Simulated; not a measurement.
**TaC (Fm-3m): Grüneisen parameters**

Does TaC (Fm-3m) expand much on heating, by its phonons?

Main program and level: unnamed code; DFT PBEsol, scalar-relativistic, plane waves, PAW; PAW set soft_1.

The database entry behind the starting cell differs from later determinations by our own check (0.1 to 0.3 % short, probably kX units), so it need not match the best structure at ambient conditions.

## (1) Starting point

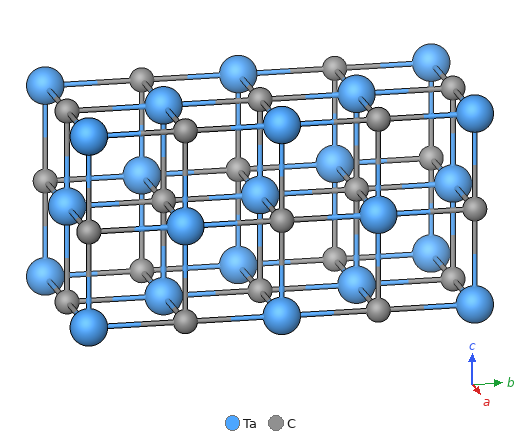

Start, viewed slightly off an axis; tantalum blue, carbon grey. 1×2×1 cells are drawn. This picture shows the conventional cell, with its axes. Some periodic images of atoms are drawn too.

## (2) The dispersion

The cell comes from relaxations at this level that are not shown. Stability and thermal properties need the whole zone. Linear response on a 4×4×4 q mesh gives force constants as far as a supercell of that size would.

Input file input.yaml:

```yaml
crystal:
  lattice:
    - [0.0, 2.2197613522, 2.2197613522]
    - [2.2197613522, 0.0, 2.2197613522]
    - [2.2197613522, 2.2197613522, 0.0]
  atoms:
    - { symbol: Ta, position: [0.0, 0.0, 0.0] }
    - { symbol: C, position: [0.5, 0.5, 0.5] }
kpoints:
  mp_grid: { grid: [16, 16, 16] }
hamiltonian:
  xc: pbesol
  pseudopotentials: { kind: paw, paw: { folder: soft_1 }, xc_functional: pbe }
scf:
  occupations: { method: methfessel_paxton, width: 0.2 }
output:
  eigenvalues: true
phonons:
  method: dfpt
  qmesh: [4, 4, 4]
  temperatures: { t_max: 1000, t_step: 50 }
  qpath:
    path:
      - [[0.0, 0.0, 0.0], [0.5, 0.0, 0.5], [0.625, 0.25, 0.625]]
      - [[0.375, 0.375, 0.75], [0.0, 0.0, 0.0], [0.5, 0.5, 0.5], [0.5, 0.25, 0.75], [0.5, 0.0, 0.5]]
    npoints: 10
```

Run with:

```
dft run input.yaml --threads 4 --pin off --max-ram 10240MiB --backend cpu --events-out ev --progress --plain --runs-dir out
```

Numbers of over 12 decimals in the logs are rounded to 6 here.

Log:

```text
Engine: dft, x86_64-unknown-linux-gnu
Pseudopotentials: kind: paw
Pseudopotential: Ta, paw, valence charge 13, recommended cutoff 420 eV (normal), soft_1/Ta.paw
Pseudopotential: C, paw, valence charge 4, recommended cutoff 420 eV (normal), soft_1/C.paw
Functional definition: PBEsol
  exchange = pbesol_x
  correlation = pbesol_c
Crystal: 2 atoms, lattice volume = 21.875 Å³
Basis set: ecut = 420 eV, 411 PW (Γ), exchange–correlation on 48×48×48 points (8 copies of the dense FFT grid, shifted against one another)
Bands: 13, of which v1, the nominal top of the filled ones, is band 9 counted from 1 (8 counted from 0)
Symmetry: 48 space group operations
k-points: 145 of 4096
Non-local potential: Ta, projectors of the file, l = 0: 3, l = 1: 2, l = 2: 2, l = 3: 1
Non-local potential: C, projectors of the file, l = 0: 2, l = 1: 2, l = 2: 1
PAW form: soft (Blöchl's): semilocal exchange-correlation on the pseudo side does not see the compensation charge
PAW frozen core: Ta, regenerated for the run's functional, and the local potential with it (the file was generated under x = pbe(κ = 0.804, μ = 0.219515), c = pbe(β = 0.066725))
PAW frozen core: C, regenerated for the run's functional, and the local potential with it (the file was generated under x = pbe(κ = 0.804, μ = 0.219515), c = pbe(β = 0.066725))
PAW one-centre angular grid: Ta, 590 points (default); XC on 64 Gauss nodes
PAW one-centre angular grid: C, 110 points (default); XC on 64 Gauss nodes
Initial density: superposition of atomic densities (chi_scale 0.1, normalization cell, long waves kept (reshape's long-wave potential 0.00 eV rms))
Initial wavefunctions: pseudopotential atomic-orbital guess
Functional: x = pbesol(κ = 0.804, μ = 0.123457), c = pbesol(β = 0.046)
SCF iter   1: F=—  HF=-10056.306536 eV  |F-HF|=—  |Δ(HF+E_count)|=         —  Δρ=1.03e-1  dr2=3.29e0  ethr=3.10e-3  ⟨swp⟩=5.0  Hψ=20412  notcnv=0
automatic band count: the SCF goes on with 17 bands, as 13 were too few: they end inside the smearing window of the response
preconditioner: auto → none  [metal: Δε(μ)=0.030 eV  Ē_g=15.331 eV  σ=0.200 eV  W_gap=0.13  n_scr=8 (ndim 8)  ℏωp=23.8 eV  f_vac=0.000  D(μ)=0.67/eV (n_scr^D=0)  sad-step TF]
SCF iter   2: F=—  HF=-10055.952415 eV  |F-HF|=—  |Δ(HF+E_count)|=   3.54e-1  S|Δr|=    0.00e0  Δρ=7.78e-2  dr2=1.88e0  ethr=3.10e-3  ⟨swp⟩=1.3  Hψ=3669  notcnv=0  defer=52
SCF iter   3: F=—  HF=-10055.494525 eV  |F-HF|=—  |Δ(HF+E_count)|=   4.58e-1  S|Δr|=    0.00e0  Δρ=2.02e-2  dr2=1.23e-1  ethr=3.10e-3  ⟨swp⟩=2.0  Hψ=3411  notcnv=0  defer=52
SCF iter   4: F=—  HF=-10055.462610 eV  |F-HF|=—  |Δ(HF+E_count)|=   3.19e-2  S|Δr|=    0.00e0  Δρ=7.70e-4  dr2=8.46e-5  ethr=7.22e-4  ⟨swp⟩=1.1  Hψ=3554  notcnv=0  defer=371
SCF iter   5: F=—  HF=-10055.462642 eV  |F-HF|=—  |Δ(HF+E_count)|=   3.12e-5  S|Δr|=    0.00e0  Δρ=9.65e-5  dr2=7.32e-7  ethr=4.98e-7  ⟨swp⟩=2.1  Hψ=2917  notcnv=0  defer=375
SCF iter   6: F=—  HF=-10055.462641 eV  |F-HF|=—  |Δ(HF+E_count)|=   7.24e-7  S|Δr|=    0.00e0  Δρ=1.37e-5  dr2=2.36e-8  ethr=4.30e-9  ⟨swp⟩=2.3  Hψ=3133  notcnv=0  defer=395
SCF iter   7: F=—  HF=-10055.462641 eV  |F-HF|=—  |Δ(HF+E_count)|=   1.55e-9  S|Δr|=    0.00e0  Δρ=2.51e-6  dr2=1.08e-9  ethr=1.39e-10  ⟨swp⟩=2.5  Hψ=3149  notcnv=0  defer=395
SCF iter   8: F=-10055.462641 eV  HF=-10055.462641 eV  |F-HF|=1.82e-12  |Δ(HF+E_count)|=  1.04e-10  S|Δr|=    0.00e0  Δρ=2.45e-7  dr2=7.71e-12  ethr=1.00e-12  ⟨swp⟩=9.4  Hψ=13094  notcnv=0
SCF 1 converged in 8 iterations: F = -10055.462641 eV  dr2 = 7.71e-12
  greatest PAW one-centre occupation: 0.999 electrons in one spin orbital (limit 2), on the Ta atom at site 0 (counted from 0), in its partial waves of l = 0
phonons: the bands overlap, so this run is a metal and interpolates without the dipole-dipole term. If the crystal is really an insulator or semiconductor, its LO-TO splitting is missing
NSCF: frozen V_eff on 145 k-points
NSCF: frozen V_eff on 349 k-points
DFPT response loops at q = (0, 0, 0) (fractional): preconditioner auto → Kerker (q_TF=auto, 2.616 Å⁻¹) (partly filled bands, converged f_vac=0.000); β = 1.00, the filter's whole step (`scf.mixing.beta` (0.50) is not read by the response loops under this deck's `scf.mixing.preconditioner`; to damp them name `kerker` or `kerker_dos`, under which they read `scf.mixing.beta`, and type it under 1.00, their step now; both keys bind the ground state too); Broyden in place of MSR1
NSCF: frozen V_eff on 4352 k-points
DFPT response loops at q = (0, 0, 0.25) (fractional): mixed as the last ones told, above
NSCF: frozen V_eff on 2196 k-points
DFPT response loops at q = (0, 0, -0.5) (fractional): mixed as the last ones told, above
NSCF: frozen V_eff on 2320 k-points
DFPT response loops at q = (0, 0.25, 0.25) (fractional): mixed as the last ones told, above
NSCF: frozen V_eff on 8192 k-points
DFPT response loops at q = (0, 0.25, -0.5) (fractional): mixed as the last ones told, above
NSCF: frozen V_eff on 4352 k-points
DFPT response loops at q = (0, 0.25, -0.25) (fractional): mixed as the last ones told, above
NSCF: frozen V_eff on 1242 k-points
DFPT response loops at q = (0, -0.5, -0.5) (fractional): mixed as the last ones told, above
NSCF: frozen V_eff on 2320 k-points
DFPT response loops at q = (0.25, -0.5, -0.25) (fractional): mixed as the last ones told, above
SCF converged after 8 iterations
Stability not checked: this state was not tested for a lower state beside it, because cold or Methfessel-Paxton smearing, or corrected tetrahedra, fill the levels in a way that the test cannot read (fill_not_monotonic; see scf.lower_state_search)
Free energy (F): -10055.462641 eV
Harris-Foulkes:  -10055.462641 eV  (|F-HF|=1.82e-12)
Internal energy: -10055.465644 eV  (E = F + TS)
E sigma→0 (E₀):  -10055.463392 eV
Entropy (-TS):   0.003003 eV (1.502 meV/atom)
Fermi energy:    19.955784 eV
--- Per-component energies (eV) ---
  E_band       = -64.250827
  E_kinetic    = 480.744483
  E_local      = -541.284630  (includes V_loc(G=0)·N_el)
  E_nonlocal   = 15.019073
  E_hartree    = 193.689150
  E_xc         = -367.064325
  E_vxc        = -293.309431  (∫ρ·V_xc dr)
  E_paw        = -8277.434484  (= ΣΔE_a)
  E_vpaw       = -112.798720  (= ΣTr[D̂ρ^β])
  E_aug_tail   = 0.000120  (compensation charges beyond the density's cutoff)
  E_ewald      = -1559.369844
  E_core_change = 0.234813  (= ΣΔE_core)
  E_smearing   = 0.003003  (= −TS)
  E_closure    = 0.000000  (closes the sum)
  Σ components = -10055.462641   (vs F -10055.462641, Δ=0.00e0)
--- Band table (eV; the first three rows and the last of 145) ---
  k-point 0: bands = [... 5 lower, 18.6174, 18.6174, 18.6174, 19.5125, 19.5125, 19.5125, 20.6527, 20.6527, ... 4 higher]
  k-point 1: bands = [... 5 lower, 18.0206, 18.3709, 18.3709, 19.1317, 19.1317, 19.8725, 21.5025, 21.5025, ... 4 higher]
  k-point 2: bands = [... 5 lower, 16.9868, 17.5007, 17.5007, 19.2968, 19.2968, 20.2902, 22.8648, 22.8648, ... 4 higher]
  k-point 144: bands = [... 5 lower, 14.6482, 14.9674, 14.9674, 21.6224, 21.6224, 24.1827, 25.0306, 26.5321, ... 4 higher]
--- Phonons (Γ-DFPT): 2 representative perturbations + reference (Σ response iterations 6) ---
  ASR residual: 1.789e-4 → 0.000e0 eV/Å²; symmetrization residual: 4.110e-7 eV/Å²
  ASR residual per site (eV/Å²): 5.77e-5 1.79e-4
  Γ frequencies (cm⁻¹): 0.00 0.00 0.00 564.93 564.93 564.93
--- Phonons (arbitrary-q DFPT): 8 irreducible q on the 4×4×4 mesh ---
  q = [0.0000, 0.0000, 0.0000] (star 1, of the zone-centre solve; hermiticity 6.22e-8, symmetrization 3.12e-14): -0.00 -0.00 0.00 564.93 564.93 564.93
  q = [0.0000, 0.0000, 0.2500] (star 8, 2 solved perturbations on 2176 of 4096 k-point pairs; hermiticity 1.81e-7, symmetrization 4.10e-14): 108.52 108.52 167.89 601.32 601.32 649.59
  q = [0.0000, 0.0000, -0.5000] (star 4, 2 solved perturbations on 1098 of 4096 k-point pairs; hermiticity 2.68e-14, symmetrization 3.95e-14): 98.83 98.83 153.14 636.97 636.97 696.56
  q = [0.0000, 0.2500, 0.2500] (star 6, 4 solved perturbations in 3616 linear systems a pass and spin channel, the states on 1160 of 4096 k-point pairs; hermiticity 8.52e-8, symmetrization 2.06e-14): 117.81 117.81 154.72 578.07 578.07 667.45
  q = [0.0000, 0.2500, -0.5000] (star 24, 4 solved perturbations in 12544 linear systems a pass and spin channel, the states on 4096 of 4096 k-point pairs; hermiticity 1.58e-7, symmetrization 3.24e-14): 138.86 146.36 174.02 621.60 624.48 644.85
  q = [0.0000, 0.2500, -0.2500] (star 12, 4 solved perturbations in 6672 linear systems a pass and spin channel, the states on 2176 of 4096 k-point pairs; hermiticity 1.53e-7, symmetrization 2.36e-14): 106.00 148.47 151.16 582.15 632.17 675.66
  q = [0.0000, -0.5000, -0.5000] (star 3, 4 solved perturbations in 1940 linear systems a pass and spin channel, the states on 621 of 4096 k-point pairs; hermiticity 2.81e-7, symmetrization 1.73e-14): 153.83 153.83 177.64 600.87 600.87 636.08
  q = [0.2500, -0.5000, -0.2500] (star 6, 4 solved perturbations in 3498 linear systems a pass and spin channel, the states on 1160 of 4096 k-point pairs; hermiticity 1.76e-7, symmetrization 4.31e-14): 141.10 167.36 167.36 605.76 605.76 641.38
  sum rule: each row above includes the acoustic sum rule's correction from the zone centre's row sums; it moved no ω² by more than (2.01 cm⁻¹)²
  mesh force constants: q→R imaginary residual 3.53e-18; ASR residual 1.789e-4 → 0.000e0 eV/Å²; symmetrization residual 1.421e-14 eV/Å²
  interpolated dispersion: 62 rows × 6 modes
  density of states and harmonic sums: on the 24×24×24 q-mesh, interpolated from the force constants of a 4×4×4 supercell (no non-analytic term)
  largest difference from the sums on the solved wave vectors: F 1.00e-2 eV, S 1.41e-5 and C_V 4.02e-6 eV/K
  zero-point energy: 0.142594 eV/cell   skipped modes (ω ≤ 0): 3   left out of the sums: 3.62e-5 of the cell's modes: C_V's classical limit lies that fraction below 3 k_B per atom; for a crystal, a wire or a layer, F and S can be off by more, and a phonons.interpolated_qmesh denser along its periods is the remedy for the sampling
```

Run time: 4.1 min. Hardware: 4 threads of Intel Xeon Platinum 8375C at 2.90GHz (Ice Lake), shared host; peak memory 3.5 GiB; 15 min of CPU time.

This step gave:

| Item | Value |
| --- | --- |
| volume per atom | 10.94 Å³ |
| gap on the k-mesh | 0 eV |
| sum-rule residual before enforcement | 1.79e-4 eV/Å² |
| lowest frequency on the path | 0 cm⁻¹ |
| point group | m-3m |
| highest frequency on the path or at a solved wavevector | 696.6 cm⁻¹ |
| mean frequency | 383.4 cm⁻¹ |
| Debye temperature (second moment) | 843 K |
| logarithmic mean frequency | 294.7 cm⁻¹ |
| highest optical mode at the zone centre (no LO-TO term) | 564.9 cm⁻¹ |
| lowest optical zone-centre mode | 564.9 cm⁻¹ |
| lowest mode on the q mesh (acoustic modes at Γ apart) | 98.83 cm⁻¹ |
| zero-point energy per atom | 71.3 meV |
| heat capacity at 300 K | 18.19 J/(mol atoms K) |
| vibrational entropy at 300 K | 20.39 J/(mol atoms K) |
| edges of the widest gap between branches, on path and mesh | 177.6, 564.9 cm⁻¹ |

Frequencies (cm⁻¹) solved at each irreducible wavevector; negative means imaginary. Frequencies by wavevector, by row:

| q in reciprocal lattice units | star | mode 1 | mode 2 | mode 3 | mode 4 | mode 5 | mode 6 |
| --- | --- | --- | --- | --- | --- | --- | --- |
| 0 0 0 | 1 | 0 | 0 | 0 | 564.9 | 564.9 | 564.9 |
| 0 0 0.25 | 8 | 108.5 | 108.5 | 167.9 | 601.3 | 601.3 | 649.6 |
| 0 0 -0.5 | 4 | 98.8 | 98.8 | 153.1 | 637 | 637 | 696.6 |
| 0 0.25 0.25 | 6 | 117.8 | 117.8 | 154.7 | 578.1 | 578.1 | 667.5 |
| 0 0.25 -0.5 | 24 | 138.9 | 146.4 | 174 | 621.6 | 624.5 | 644.9 |
| 0 0.25 -0.25 | 12 | 106 | 148.5 | 151.2 | 582.1 | 632.2 | 675.7 |
| 0 -0.5 -0.5 | 3 | 153.8 | 153.8 | 177.6 | 600.9 | 600.9 | 636.1 |
| 0.25 -0.5 -0.25 | 6 | 141.1 | 167.4 | 167.4 | 605.8 | 605.8 | 641.4 |

Symmetry leaves 8 wavevectors to solve. The lowest mode among them, the acoustic zeros apart, lies at q = (0, 0, -0.5) and is real, 98.8 cm⁻¹.

## (3) Relaxing at another volume, volume ratio 0.97

The volume is scaled by 0.97 and held; symmetry leaves nothing to relax, so this is a single point. The modes can then be followed against volume.

input.yaml, the sections that differ from step 2:

```yaml
crystal:
  lattice:
    - [0.0, 2.1973379873, 2.1973379873]
    - [2.1973379873, 0.0, 2.1973379873]
    - [2.1973379873, 2.1973379873, 0.0]
  atoms:
    - { symbol: Ta, position: [0.0, 0.0, 0.0] }
    - { symbol: C, position: [0.5, 0.5, 0.5] }
output:
  forces: true
  stress: true
  eigenvalues: true
  write_density: true
  write_potential: true
  elf: true
  volumetric_format: npy
# kpoints, hamiltonian, scf: as in step 2
# phonons: removed
```

Log:

```text
[...]
Crystal: 2 atoms, lattice volume = 21.219 Å³
Basis set: ecut = 420 eV, 411 PW (Γ), exchange–correlation on 48×48×48 points (8 copies of the dense FFT grid, shifted against one another)
Bands: 13, of which v1, the nominal top of the filled ones, is band 9 counted from 1 (8 counted from 0)
Symmetry: 48 space group operations
[...]
k-points: 145 of 4096
[...]
--- Band table (eV; the first three rows and the last of 145) ---
  k-point 0: bands = [... 5 lower, 19.2284, 19.2284, 19.2284, 20.1628, 20.1628, 20.1628, 21.3574, 21.3574]
  k-point 1: bands = [... 5 lower, 18.6219, 18.9820, 18.9820, 19.7675, 19.7675, 20.5342, 22.2305, 22.2305]
  k-point 2: bands = [... 5 lower, 17.5716, 18.0913, 18.0913, 19.9351, 19.9351, 20.9701, 23.6370, 23.6370]
  k-point 144: bands = [... 5 lower, 15.1847, 15.5536, 15.5536, 22.3493, 22.3493, 25.0529, 25.9576, 27.5506]
[key lines of the parts left out:]
SCF converged after 7 iterations
Free energy (F): -10055.440306 eV
Fermi energy:    20.618293 eV
P = ⅓ Tr σ = 11.1997 GPa (111.997 kbar)
```

Elapsed: 1.4 s, on 4 threads; peak memory 0.57 GiB; 4.4 s of CPU time.

Numbers from this step:

```yaml
pressure: 11.20 GPa
volume_per_atom: 10.61 Å³
```

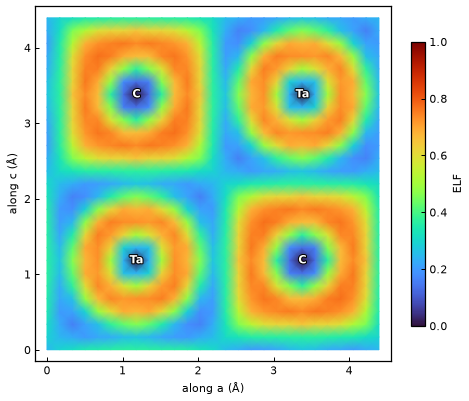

ELF in the ac plane of the conventional cell at fractional y = 0.000, with atoms of Ta and C within 0.2 Å of it. It is the smooth field of the valence electrons, not physical close to the nuclei. The map starts off the cell's origin, so that atoms lie inside it.

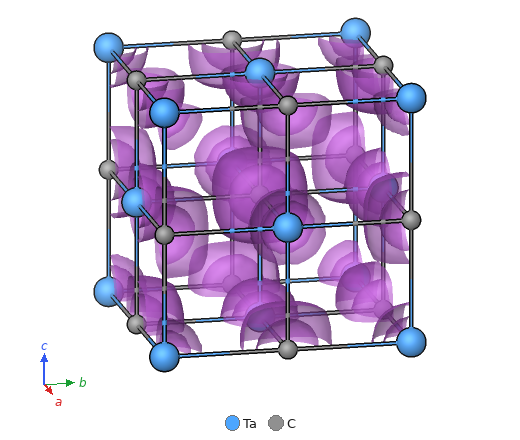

Surface of ELF = 0.69.

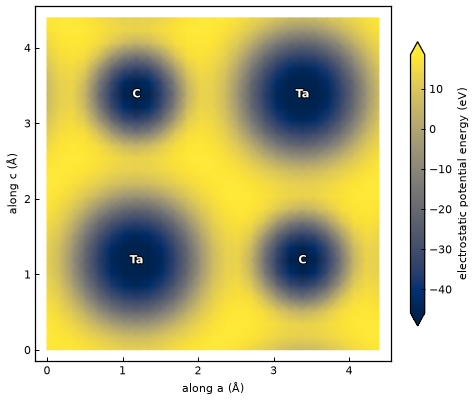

Electrostatic potential energy in the ac plane of the conventional cell at fractional y = 0.000, with atoms of Ta and C within 0.2 Å of it. With pseudopotentials it is smooth inside the atoms' cores, unlike the true potential. The map starts off the cell's origin, so that atoms lie inside it.

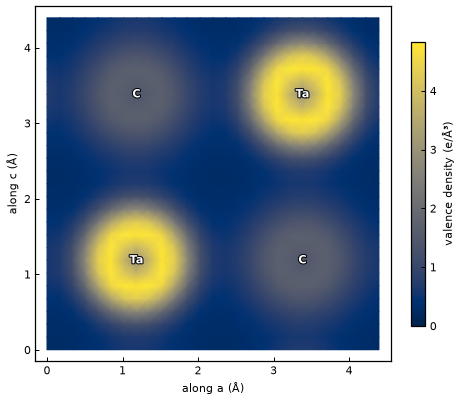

Valence density in the ac plane of the conventional cell at fractional y = 0.000, with atoms of Ta and C within 0.2 Å of it. It is the smooth field of the valence electrons, not physical close to the nuclei. The map starts off the cell's origin, so that atoms lie inside it.

The run ends at a pressure of 11.20 GPa.

## (4) Phonons at the other volume, volume ratio 0.97

The phonons are repeated at this volume on the same k and q meshes.

input.yaml, the sections that differ from step 3:

```yaml
output:
  eigenvalues: true
phonons:
  method: dfpt
  qmesh: [4, 4, 4]
  temperatures: { t_max: 1000, t_step: 50 }
  qpath:
    path:
      - [[0.0, 0.0, 0.0], [0.5, 0.0, 0.5], [0.625, 0.25, 0.625]]
      - [[0.375, 0.375, 0.75], [0.0, 0.0, 0.0], [0.5, 0.5, 0.5], [0.5, 0.25, 0.75], [0.5, 0.0, 0.5]]
    npoints: 10
# crystal, kpoints, hamiltonian, scf: as in step 3
```

Log:

```text
[...]
Crystal: 2 atoms, lattice volume = 21.219 Å³
Basis set: ecut = 420 eV, 411 PW (Γ), exchange–correlation on 48×48×48 points (8 copies of the dense FFT grid, shifted against one another)
Bands: 13, of which v1, the nominal top of the filled ones, is band 9 counted from 1 (8 counted from 0)
Symmetry: 48 space group operations
k-points: 145 of 4096
[...]
SCF iter   1: F=—  HF=-10056.311248 eV  |F-HF|=—  |Δ(HF+E_count)|=         —  Δρ=1.07e-1  dr2=3.35e0  ethr=3.10e-3  ⟨swp⟩=5.0  Hψ=20324  notcnv=0
[...]
SCF iter   9: F=-10055.440306 eV  HF=-10055.440306 eV  |F-HF|=1.82e-12  |Δ(HF+E_count)|=  1.82e-12  S|Δr|=    0.00e0  Δρ=2.19e-8  dr2=7.93e-14  ethr=1.00e-12  ⟨swp⟩=10.2  Hψ=10946  notcnv=0
SCF 1 converged in 9 iterations: F = -10055.440306 eV  dr2 = 7.93e-14
[...]
NSCF: frozen V_eff on 145 k-points
[...]
SCF converged after 9 iterations
[...]
Free energy (F): -10055.440306 eV
[...]
Internal energy: -10055.443064 eV  (E = F + TS)
E sigma→0 (E₀):  -10055.440996 eV
Entropy (-TS):   0.002758 eV (1.379 meV/atom)
Fermi energy:    20.618297 eV
[...]
--- Band table (eV; the first three rows and the last of 145) ---
  k-point 0: bands = [... 5 lower, 19.2284, 19.2284, 19.2284, 20.1628, 20.1628, 20.1628, 21.3574, 21.3574, ... 4 higher]
  k-point 1: bands = [... 5 lower, 18.6219, 18.9820, 18.9820, 19.7675, 19.7675, 20.5342, 22.2305, 22.2305, ... 4 higher]
  k-point 2: bands = [... 5 lower, 17.5716, 18.0913, 18.0913, 19.9351, 19.9351, 20.9701, 23.6370, 23.6370, ... 4 higher]
  k-point 144: bands = [... 5 lower, 15.1848, 15.5536, 15.5536, 22.3493, 22.3493, 25.0529, 25.9576, 27.5506, ... 4 higher]
[...]
ASR residual: 1.890e-5 → 0.000e0 eV/Å²; symmetrization residual: 3.231e-7 eV/Å²
  ASR residual per site (eV/Å²): 4.21e-6 1.89e-5
  Γ frequencies (cm⁻¹): 0.00 0.00 0.00 598.41 598.41 598.41
--- Phonons (arbitrary-q DFPT): 8 irreducible q on the 4×4×4 mesh ---
[...]
interpolated dispersion: 62 rows × 6 modes
[...]
```

Wall time 4.1 min (4 threads); peak memory 3.4 GiB; 15 min of CPU time.

Numbers from this step:

| Quantity | Value |
| --- | --- |
| sum-rule residual before enforcement | 1.89e-5 eV/Å² |
| highest frequency on the path or at a solved wavevector | 725.5 cm⁻¹ |
| mean frequency | 402.7 cm⁻¹ |
| Debye temperature (second moment) | 884 K |
| logarithmic mean frequency | 310.9 cm⁻¹ |
| highest optical mode at the zone centre (no LO-TO term) | 598.4 cm⁻¹ |
| lowest optical zone-centre mode | 598.4 cm⁻¹ |
| lowest mode on the q mesh (acoustic modes at Γ apart) | 110.8 cm⁻¹ |
| zero-point energy per atom | 74.9 meV |
| heat capacity at 300 K | 17.74 J/(mol atoms K) |
| vibrational entropy at 300 K | 19.38 J/(mol atoms K) |
| edges of the widest gap between branches, on path and mesh | 187.1, 598.4 cm⁻¹ |

Frequencies (cm⁻¹) solved at each irreducible wavevector; negative means imaginary. Frequencies by wavevector, by row:

```
q in reciprocal lattice units  star  mode 1  mode 2  mode 3  mode 4  mode 5  mode 6
                        0 0 0     1       0       0       0   598.4   598.4   598.4
                     0 0 0.25     8   115.9   115.9     176   632.5   632.5   679.8
                     0 0 -0.5     4   110.8   110.8   165.3   666.8   666.8   725.5
                  0 0.25 0.25     6   120.6   120.6   166.3   610.4   610.4     697
                  0 0.25 -0.5    24   147.3     156   183.2   651.3   654.4   673.6
                 0 0.25 -0.25    12   118.2   153.2   163.3   613.5   662.1   704.9
                  0 -0.5 -0.5     3   159.6   159.6   187.1   632.3   632.3   666.5
              0.25 -0.5 -0.25     6   152.2   174.6   174.6   636.3   636.3   669.8
```

The highest optical mode at the zone centre (no LO-TO term) is 598.4 cm⁻¹, +33.5 cm⁻¹ against the base run.

(Continued in part 2 of 2.)

[Logs are printed without paths, hosts, clocks, repeated set-up lines and the standing remarks that a program may print on its own settings, such as how far it seeks lower states.]

[Hosts, paths, dates, database ids (printed as entryN), source tags and the programs' standing remarks are cut or masked in the printed files.]
